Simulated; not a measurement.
# H on the O site in LiLaO₂: how the atoms around it move

H on the O site in LiLaO₂, a crystal with space group P2₁/c: neutral, in a supercell of 64 atoms whose total spin moment was set to 1 μB. The atoms were relaxed with PBEsol.

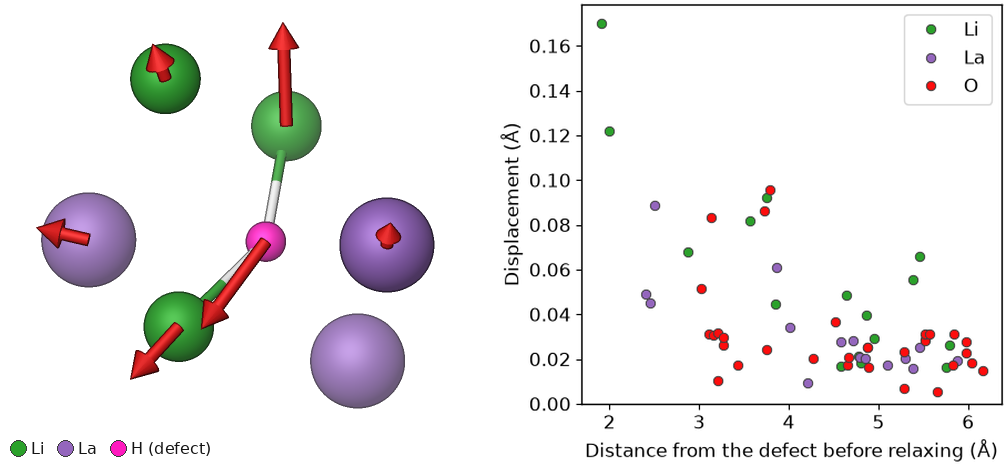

Left: the surroundings of the defect before relaxing, with arrows 8 times as long as the displacements. Right: how far each other atom moves.

The nearest neighbours of the H atom are two Li. Some of them move toward it and others away: Li from 1.91–1.99 Å to 1.94–2.18 Å. H itself leaves the site's centre by 0.18 Å. The largest displacement of another atom is 0.17 Å; beyond 4.8 Å, half the shortest distance between a defect and its periodic image, no atom moves by more than 0.07 Å.

Cost of the run (relaxation of atoms, PBEsol, spin-polarised, Li16La16HO31, 64 atoms, k-mesh 1×1×1, cutoff 420 eV): 3.1 min of wall time on 4 threads of Intel Xeon Platinum 8259CL at 2.50GHz (Skylake/Cascade Lake), shared host.
